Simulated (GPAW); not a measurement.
# Energy-loss spectra of ZnO (zincite) at finite momentum

What would EELS show for ZnO (zincite) at finite q?

Program: GPAW 26.7.0. Level of theory: DFT, PBE, plane-wave PAW (GPAW data sets), scalar-relativistic, RPA, finite momentum transfer. Results are calculated unless marked as measured.

## Step 1: Starting point

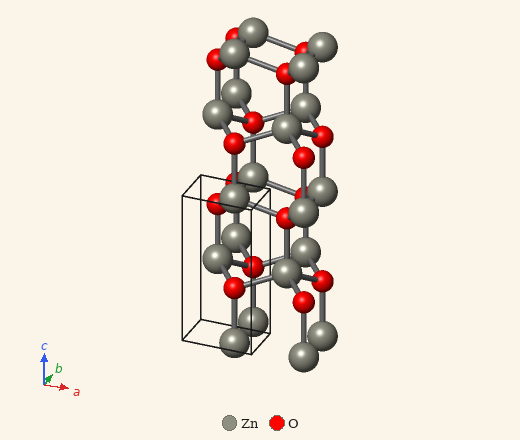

Start, viewed slightly off an axis; zinc grey, oxygen red. 2×2×2 cells are drawn. Some periodic images of atoms are drawn too.

Structure file:

```cif
data_structure
_symmetry_space_group_name_H-M 'P 1'
_symmetry_Int_Tables_number 1
_cell_length_a 3.2493
_cell_length_b 3.2493
_cell_length_c 5.2057
_cell_angle_alpha 90.000
_cell_angle_beta 90.000
_cell_angle_gamma 120.000
_cell_volume 47.60
loop_
_atom_site_label
_atom_site_type_symbol
_atom_site_fract_x
_atom_site_fract_y
_atom_site_fract_z
_atom_site_occupancy
Zn1 Zn 0.66667 0.33333 0.00000 1
Zn2 Zn 0.33333 0.66667 0.50000 1
O3 O 0.33333 0.66667 0.87901 1
O4 O 0.66667 0.33333 0.37901 1
```

## Step 2: Loss at finite momentum

At finite momentum transfer the loss function −Im 1/ε shows plasmons and single-particle transitions.

eels.py

```python
import numpy as np
from gpaw.response.df import DielectricFunction

df = DielectricFunction('full.gpw', frequencies={'type': 'nonlinear', 'domega0': 0.03, 'omega2': 8},
                        ecut=50,
                        eta=0.15,
                        nbands=42,
                        txt='df.txt')
for i, q_c in enumerate([[0.0833333333, 0.0000000000, 0.0000000000], [0.1666666667, 0.0000000000, 0.0000000000], [0.2500000000, 0.0000000000, 0.0000000000], [0.3333333333, 0.0000000000, 0.0000000000], [0.4166666667, 0.0000000000, 0.0000000000]]):
    df.get_eels_spectrum(xc='RPA', q_c=np.array(q_c), filename=f'eels_{i}.csv')
```

Started as:

```sh
OMP_NUM_THREADS=1 python eels.py
```

Numbers of over 12 decimals in the logs are rounded to 6 here.

The log of the run:

```text
Using integrator: PointIntegrator
NonLinearFrequencyDescriptor(from 0.000 to 53.918 eV, 475 points)
Nonperiodic BCs:  [False False False]
Using integrator: PointIntegrator
NonLinearFrequencyDescriptor(from 0.000 to 53.918 eV, 475 points)
Nonperiodic BCs:  [False False False]

Calculating chi0 body with:
    Ground state adapter containing:
    Number of spins: 1
    Number of kpoints: 864
    Number of irreducible kpoints: 100
    Number of completely occupied states: 18
    Number of partially occupied states: 18

    Linear response parametrization:
    q_c: [0.0833333333, 0.0, 0.0]
    Number of frequency points: 475
    Planewave cutoff: 50.0
    Number of bands: 42
    Number of planewaves: 35
    Broadening (eta): 0.15

Integrating chi0 body.

Symmetries of q_c:
    Direct symmetries (Uq -> q): 2
    Indirect symmetries (TUq -> q): 0
In total 2 allowed symmetries.

468 groups of equivalent kpoints. 45.833333% reduction.

Integral kind: spectral function
```

Wall time 2.1 min (1 thread of Intel Xeon Platinum 8488C (Sapphire Rapids), shared host); peak memory 0.27 GiB.

Numbers from this step:

- centre of weight of the strongest loss peak in the window: 20.34 eV

The loss function −Im 1/ε(q,E) has structure finer than the step of the table below, so its rows give means over 5 eV, whole bins alone (the curve runs from 0 to 30.1 eV). Peaks (eV: height): q = 0.19 Å⁻¹ 19.4: 1.57; q = 0.37 Å⁻¹ 19.9: 1.45; q = 0.56 Å⁻¹ 19.9: 1.26; q = 0.74 Å⁻¹ 20.1: 1.05; q = 0.93 Å⁻¹ 19.0: 0.876, 29.1: 0.749.

The momentum lies along (0.87, 0.50, 0.00); shown as far as the bands summed reach, 30 eV. Loss function −Im 1/ε(q,E) against energy loss; means over each step:

| energy loss (eV) | q = 0.19 Å⁻¹ | q = 0.37 Å⁻¹ | q = 0.56 Å⁻¹ | q = 0.74 Å⁻¹ | q = 0.93 Å⁻¹ |
| --- | --- | --- | --- | --- | --- |
| 5 | 0.112 | 0.103 | 0.0898 | 0.0722 | 0.0560 |
| 10 | 0.208 | 0.208 | 0.206 | 0.200 | 0.191 |
| 15 | 0.560 | 0.546 | 0.522 | 0.493 | 0.460 |
| 20 | 1.24 | 1.17 | 1.06 | 0.938 | 0.805 |
| 25 | 0.784 | 0.777 | 0.755 | 0.713 | 0.655 |

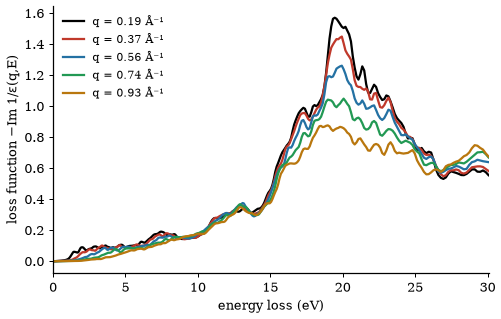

Loss function −Im 1/ε(q,E), plotted against energy loss.

## Step 3: Results

- centre of weight of the strongest loss peak in the window (loss at finite momentum, q = 0.19 per Å): 20.3 eV

In words: At q = 0.19 Å⁻¹ the loss function has distinct maxima near 19.4 eV and 21.4 eV. Heights and fine structure depend on the k-mesh and the broadening typed. The window ends at 30 eV, and stronger loss can lie above it. Excitons are missing, and the PBE gap sets the onset of loss too low as a rule.

[Machine, clock and banner lines and Python warnings are left out of the logs.]

[Logs are printed without paths, hosts, clocks, repeated set-up lines and the standing remarks that a program may print on its own settings, such as how far it seeks lower states.]

[Hosts, paths, dates, database ids (printed as entryN), source tags and the programs' standing remarks are cut or masked in the printed files.]
